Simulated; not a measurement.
# The cluster VO₂+: Born-Oppenheimer dynamics

Aim: follow the cluster VO₂+ for 15 steps with a Nosé-Hoover thermostat (500 K) and see how far bonds stretch and how energy moves between motion and potential.

Method: PBE/6-31G* with D3(BJ) with three-body dispersion; program: unnamed code, Gaussian basis.

1 further run of the same task is left out (it didn't finish). Runs told in other sessions of the task aren't counted.

## 1. Structure used throughout

An earlier PBE-D4 in a triple-zeta def2 set relaxation fixed the geometry.

3 atoms, charge 1, spin multiplicity 1.

Atoms are counted from 1 here; the program's logs count them from 0.

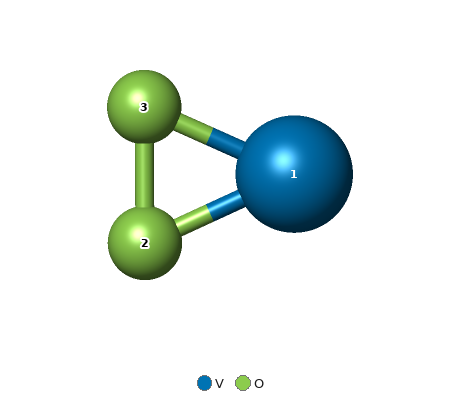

The structure; vanadium blue, oxygen green; atoms are numbered from 1 in the order of the file.

As a file:

```xyz
3
O2V
V    -0.29320   -0.79429    0.62209
O    -0.38968    0.24387   -0.75953
O     0.68289    0.55043    0.13744
```

## 2. The run

Contents of in.yaml:

```yaml
crystal:
  periodic: [false, false, false]
  atoms:
    - {symbol: V, position_ang: [-0.293205, -0.794291, 0.622086]}
    - {symbol: O, position_ang: [-0.389684, 0.243870, -0.759526]}
    - {symbol: O, position_ang: [0.682889, 0.550430, 0.137440]}
basis:
  gaussian: {orbitals: "6-31G*"}
total_charge: 1
hamiltonian: {xc: {name: PBE}, dispersion: d3bjatm}
md: {timestep: 0.5 fs, n_steps: 15, ensemble: nvt_nose_hoover, temperature: 500, initial_velocities: maxwell_boltzmann, seed: 67}
scf: {omitted_lower_state_checks: [starts]}
```

Started as:

```sh
dft run in.yaml --threads 4 --pin off --events-out ev --progress --plain --max-ram 3916MiB
```

What it wrote:

```text
Functional definition: PBE
  name "PBE"
  cite "Perdew, Burke & Ernzerhof, Phys. Rev. Lett. 77, 3865 (1996) doi:10.1103/PhysRevLett.77.3865"
  parent pbe
  parameter kappa = 0.804
  parameter beta = 0.06672455060314922
  exchange = pbe_x(kappa = kappa, mu = beta*pi^2/3)
  correlation = pbe_c(beta = beta)
these checks for a lower state are left out or cut short: starts
696 factors; their error is unknown
mean field evaluation 1: about -29648.8561 eV, gradient 2.0e2 eV
mean field evaluation 2: about -28389.4827 eV, gradient 5.1e2 eV
mean field evaluation 4: about -29163.9301 eV, gradient 4.7e2 eV
mean field evaluation 8: about -29753.8037 eV, gradient 3.4e1 eV
mean field evaluation 16: about -29757.8287 eV, gradient 2.2e-5 eV
mean field -29757.82873224 eV, -1093.5800353290 hartree, gradient 2.2e-5 eV, S^2 0.000000; 0 other end points of the search recorded, 0 dependent functions left out
the calculation of the forces begins
reference -29757.82879004 eV, -1093.5800374530 hartree; 19, 19 occupied and 47, 47 virtual orbitals, 696 factors
md step     0: t =     0.00 fs  T =   500.0 K  F+E_penalty+E_count = -29757.86148637 eV  E_kin = 0.064630 eV  conserved = -29757.79685637 eV  (76 SCF iters)
these checks for a lower state are left out or cut short: starts, cluster_reference, orbital_swaps, neighbouring_geometries, increment
696 factors; their error is unknown
mean field -29757.82603226 eV, -1093.5799361064 hartree, gradient 2.0e-5 eV, S^2 0.000000; 0 other end points of the search recorded, 0 dependent functions left out
the calculation of the forces begins
reference -29757.82609006 eV, -1093.5799382308 hartree; 19, 19 occupied and 47, 47 virtual orbitals, 696 factors
md step     1: t =     0.50 fs  T =   479.1 K  F+E_penalty+E_count = -29757.85878333 eV  E_kin = 0.061930 eV  conserved = -29757.79685306 eV  (40 SCF iters)
these checks for a lower state are left out or cut short: starts, cluster_reference, orbital_swaps, neighbouring_geometries, increment
696 factors; their error is unknown
mean field evaluation 32: about -29757.8229 eV, gradient 2.0e-5 eV
mean field -29757.82287404 eV, -1093.5798200441 hartree, gradient 2.0e-5 eV, S^2 0.000000; 0 other end points of the search recorded, 0 dependent functions left out
the calculation of the forces begins
reference -29757.82293185 eV, -1093.5798221687 hartree; 19, 19 occupied and 47, 47 virtual orbitals, 696 factors
md step     2: t =     1.00 fs  T =   454.7 K  F+E_penalty+E_count = -29757.85562225 eV  E_kin = 0.058773 eV  conserved = -29757.79684922 eV  (39 SCF iters)
these checks for a lower state are left out or cut short: starts, cluster_reference, orbital_swaps, neighbouring_geometries, increment
696 factors; their error is unknown
mean field -29757.81931810 eV, -1093.5796893657 hartree, gradient 2.1e-5 eV, S^2 0.000000; 0 other end points of the search recorded, 0 dependent functions left out
the calculation of the forces begins
reference -29757.81937592 eV, -1093.5796914905 hartree; 19, 19 occupied and 47, 47 virtual orbitals, 696 factors
md step     3: t =     1.50 fs  T =   427.2 K  F+E_penalty+E_count = -29757.85206363 eV  E_kin = 0.055219 eV  conserved = -29757.79684486 eV  (40 SCF iters)
these checks for a lower state are left out or cut short: starts, cluster_reference, orbital_swaps, neighbouring_geometries, increment
696 factors; their error is unknown
mean field -29757.81543224 eV, -1093.5795465629 hartree, gradient 2.2e-5 eV, S^2 0.000000; 0 other end points of the search recorded, 0 dependent functions left out
the calculation of the forces begins
reference -29757.81549006 eV, -1093.5795486880 hartree; 19, 19 occupied and 47, 47 virtual orbitals, 696 factors
md step     4: t =     2.00 fs  T =   397.2 K  F+E_penalty+E_count = -29757.84817527 eV  E_kin = 0.051336 eV  conserved = -29757.79684022 eV  (40 SCF iters)
these checks for a lower state are left out or cut short: starts, cluster_reference, orbital_swaps, neighbouring_geometries, increment
696 factors; their error is unknown
mean field -29757.81128969 eV, -1093.5793943270 hartree, gradient 2.4e-5 eV, S^2 0.000000; 0 other end points of the search recorded, 0 dependent functions left out
the calculation of the forces begins
reference -29757.81134752 eV, -1093.5793964523 hartree; 19, 19 occupied and 47, 47 virtual orbitals, 696 factors
md step     5: t =     2.50 fs  T =   365.1 K  F+E_penalty+E_count = -29757.84403040 eV  E_kin = 0.047198 eV  conserved = -29757.79683532 eV  (42 SCF iters)
these checks for a lower state are left out or cut short: starts, cluster_reference, orbital_swaps, neighbouring_geometries, increment
696 factors; their error is unknown
mean field evaluation 64: about -29757.8070 eV, gradient 2.5e-5 eV
mean field -29757.80696785 eV, -1093.5792355025 hartree, gradient 2.5e-5 eV, S^2 0.000000; 0 other end points of the search recorded, 0 dependent functions left out
the calculation of the forces begins
reference -29757.80702569 eV, -1093.5792376281 hartree; 19, 19 occupied and 47, 47 virtual orbitals, 696 factors
md step     6: t =     3.00 fs  T =   331.7 K  F+E_penalty+E_count = -29757.83970642 eV  E_kin = 0.042880 eV  conserved = -29757.79683026 eV  (42 SCF iters)
these checks for a lower state are left out or cut short: starts, cluster_reference, orbital_swaps, neighbouring_geometries, increment
696 factors; their error is unknown
mean field -29757.80254651 eV, -1093.5790730213 hartree, gradient 1.1e-5 eV, S^2 0.000000; 0 other end points of the search recorded, 0 dependent functions left out
the calculation of the forces begins
reference -29757.80260436 eV, -1093.5790751472 hartree; 19, 19 occupied and 47, 47 virtual orbitals, 696 factors
md step     7: t =     3.50 fs  T =   297.6 K  F+E_penalty+E_count = -29757.83528310 eV  E_kin = 0.038464 eV  conserved = -29757.79682509 eV  (43 SCF iters)
these checks for a lower state are left out or cut short: starts, cluster_reference, orbital_swaps, neighbouring_geometries, increment
696 factors; their error is unknown
mean field -29757.79810638 eV, -1093.5789098495 hartree, gradient 1.1e-5 eV, S^2 0.000000; 0 other end points of the search recorded, 0 dependent functions left out
the calculation of the forces begins
reference -29757.79816424 eV, -1093.5789119757 hartree; 19, 19 occupied and 47, 47 virtual orbitals, 696 factors
md step     8: t =     4.00 fs  T =   263.3 K  F+E_penalty+E_count = -29757.83084115 eV  E_kin = 0.034030 eV  conserved = -29757.79682002 eV  (43 SCF iters)
these checks for a lower state are left out or cut short: starts, cluster_reference, orbital_swaps, neighbouring_geometries, increment
696 factors; their error is unknown
mean field -29757.79372713 eV, -1093.5787489149 hartree, gradient 1.2e-5 eV, S^2 0.000000; 0 other end points of the search recorded, 0 dependent functions left out
the calculation of the forces begins
reference -29757.79378499 eV, -1093.5787510414 hartree; 19, 19 occupied and 47, 47 virtual orbitals, 696 factors
md step     9: t =     4.50 fs  T =   229.4 K  F+E_penalty+E_count = -29757.82646024 eV  E_kin = 0.029657 eV  conserved = -29757.79681514 eV  (43 SCF iters)
these checks for a lower state are left out or cut short: starts, cluster_reference, orbital_swaps, neighbouring_geometries, increment
696 factors; their error is unknown
mean field evaluation 96: about -29757.7895 eV, gradient 1.2e-5 eV
mean field -29757.78948582 eV, -1093.5785930498 hartree, gradient 1.2e-5 eV, S^2 0.000000; 0 other end points of the search recorded, 0 dependent functions left out
the calculation of the forces begins
reference -29757.78954370 eV, -1093.5785951767 hartree; 19, 19 occupied and 47, 47 virtual orbitals, 696 factors
md step    10: t =     5.00 fs  T =   196.7 K  F+E_penalty+E_count = -29757.82221744 eV  E_kin = 0.025423 eV  conserved = -29757.79681052 eV  (43 SCF iters)
these checks for a lower state are left out or cut short: starts, cluster_reference, orbital_swaps, neighbouring_geometries, increment
696 factors; their error is unknown
mean field -29757.78545544 eV, -1093.5784449359 hartree, gradient 1.2e-5 eV, S^2 0.000000; 0 other end points of the search recorded, 0 dependent functions left out
the calculation of the forces begins
reference -29757.78551333 eV, -1093.5784470633 hartree; 19, 19 occupied and 47, 47 virtual orbitals, 696 factors
md step    11: t =     5.50 fs  T =   165.5 K  F+E_penalty+E_count = -29757.81818572 eV  E_kin = 0.021399 eV  conserved = -29757.79680626 eV  (43 SCF iters)
these checks for a lower state are left out or cut short: starts, cluster_reference, orbital_swaps, neighbouring_geometries, increment
696 factors; their error is unknown
mean field -29757.78170340 eV, -1093.5783070510 hartree, gradient 1.2e-5 eV, S^2 0.000000; 0 other end points of the search recorded, 0 dependent functions left out
the calculation of the forces begins
reference -29757.78176130 eV, -1093.5783091789 hartree; 19, 19 occupied and 47, 47 virtual orbitals, 696 factors
md step    12: t =     6.00 fs  T =   136.6 K  F+E_penalty+E_count = -29757.81443250 eV  E_kin = 0.017653 eV  conserved = -29757.79680243 eV  (43 SCF iters)
these checks for a lower state are left out or cut short: starts, cluster_reference, orbital_swaps, neighbouring_geometries, increment
696 factors; their error is unknown
mean field -29757.77829034 eV, -1093.5781816235 hartree, gradient 1.2e-5 eV, S^2 0.000000; 0 other end points of the search recorded, 0 dependent functions left out
the calculation of the forces begins
reference -29757.77834826 eV, -1093.5781837520 hartree; 19, 19 occupied and 47, 47 virtual orbitals, 696 factors
md step    13: t =     6.50 fs  T =   110.2 K  F+E_penalty+E_count = -29757.81101842 eV  E_kin = 0.014246 eV  conserved = -29757.79679909 eV  (43 SCF iters)
these checks for a lower state are left out or cut short: starts, cluster_reference, orbital_swaps, neighbouring_geometries, increment
696 factors; their error is unknown
mean field evaluation 128: about -29757.7753 eV, gradient 1.2e-5 eV
mean field -29757.77526909 eV, -1093.5780705945 hartree, gradient 1.2e-5 eV, S^2 0.000000; 0 other end points of the search recorded, 0 dependent functions left out
the calculation of the forces begins
reference -29757.77532702 eV, -1093.5780727236 hartree; 19, 19 occupied and 47, 47 virtual orbitals, 696 factors
md step    14: t =     7.00 fs  T =    86.9 K  F+E_penalty+E_count = -29757.80799630 eV  E_kin = 0.011230 eV  conserved = -29757.79679630 eV  (43 SCF iters)
these checks for a lower state are left out or cut short: starts, cluster_reference, orbital_swaps, neighbouring_geometries, increment
696 factors; their error is unknown
mean field -29757.77268353 eV, -1093.5779755769 hartree, gradient 1.2e-5 eV, S^2 0.000000; 0 other end points of the search recorded, 0 dependent functions left out
the calculation of the forces begins
reference -29757.77274148 eV, -1093.5779777067 hartree; 19, 19 occupied and 47, 47 virtual orbitals, 696 factors
these checks for a lower state are left out or cut short: starts
696 factors; their error is unknown
mean field -29757.77268353 eV, -1093.5779755769 hartree, gradient 1.2e-5 eV, S^2 0.000000; 0 other end points of the search recorded, 0 dependent functions left out
the calculation of the forces begins
reference -29757.77274148 eV, -1093.5779777067 hartree; 19, 19 occupied and 47, 47 virtual orbitals, 696 factors
md step    15: t =     7.50 fs  T =    66.9 K  F+E_penalty+E_count = -29757.80541002 eV  E_kin = 0.008649 eV  conserved = -29757.79679379 eV  (44 SCF iters)
Total energy: -29757.80546798 eV, -1093.5791803831 hartree
Atom 0 at    -0.294951    -0.804099     0.631990 Å, force     0.323403     1.147046    -1.016896 eV/Å
Atom 1 at    -0.372792     0.270192    -0.771637 Å, force    -0.849236    -0.872448     0.058498 eV/Å
Atom 2 at     0.671557     0.555339     0.118017 Å, force     0.525833    -0.274598     0.958398 eV/Å
Dipole moment:    -0.343538    -0.950670     0.753319 e Å
Checks for a lower state left out: starts
```

It took 9.5 s on 4 threads of Arm Neoverse V1, shared host.

## 3. Frames and traces

Step by step, with energies from the first frame:

| time (fs) | T (K) | potential (meV) | conserved (meV) | V1–O2 (Å) |
| --- | --- | --- | --- | --- |
| 0.0 | 500 | 0.0 | 0.00 | 1.731 |
| 0.5 | 479 | 2.7 | 0.00 | 1.734 |
| 1.0 | 455 | 5.9 | 0.01 | 1.737 |
| 1.5 | 427 | 9.4 | 0.01 | 1.740 |
| 2.0 | 397 | 13.3 | 0.02 | 1.743 |
| 2.5 | 365 | 17.5 | 0.02 | 1.746 |
| 3.0 | 332 | 21.8 | 0.03 | 1.749 |
| 3.5 | 298 | 26.2 | 0.03 | 1.751 |
| 4.0 | 263 | 30.6 | 0.04 | 1.754 |
| 4.5 | 229 | 35.0 | 0.04 | 1.757 |
| 5.0 | 197 | 39.3 | 0.05 | 1.759 |
| 5.5 | 166 | 43.3 | 0.05 | 1.761 |
| 6.0 | 137 | 47.1 | 0.05 | 1.764 |
| 6.5 | 110 | 50.5 | 0.06 | 1.766 |
| 7.0 | 87 | 53.5 | 0.06 | 1.767 |
| 7.5 | 67 | 56.1 | 0.06 | 1.769 |

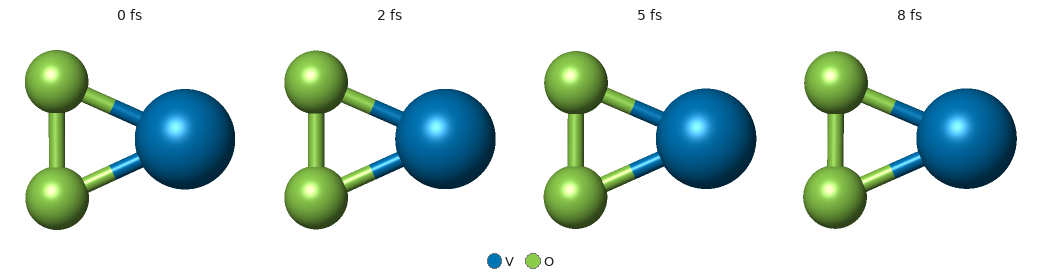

Four frames; sticks are those of the first frame.

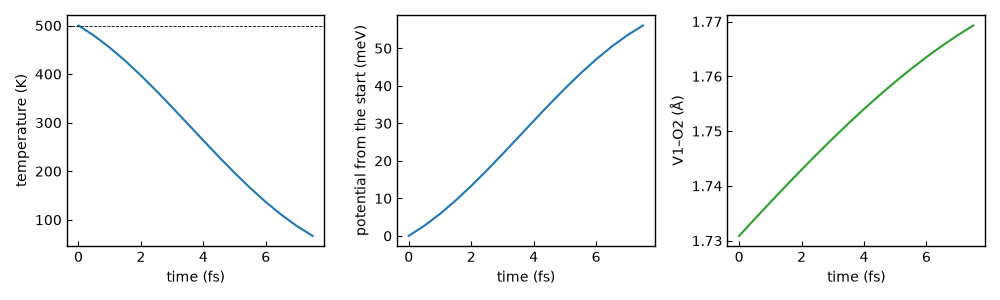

Temperature (the set value dashed), potential energy and the bond that swings most.

Positions (Å) and forces (eV/Å) at 7.5 fs:

```xyz
3

V    -0.295   -0.804    0.632    0.323    1.147   -1.017
O    -0.373    0.270   -0.772   -0.849   -0.872    0.058
O     0.672    0.555    0.118    0.526   -0.275    0.958
```

## 4. Results

| quantity | value |
| --- | --- |
| length | 15 steps of 0.5 fs |
| temperature, first and last frame | 500, 67 K |
| temperature, second half | mean 157 K, from 67 to 263 K |
| swing of the potential | 56 meV |
| largest change of the conserved energy | 0.06 meV |
| range of V1–O2 | 1.731 to 1.769 Å |

What this shows: The temperature starts at 500 K and ranges from 67 to 500 K; in so small a system it swings widely. The conserved energy moves by 0.06 meV, 0.1 % of the potential's swing, so the step is short enough for this stretch. V1–O2 swings most, by 0.04 Å; no bond breaks. A run of 8 fs gives no averages.
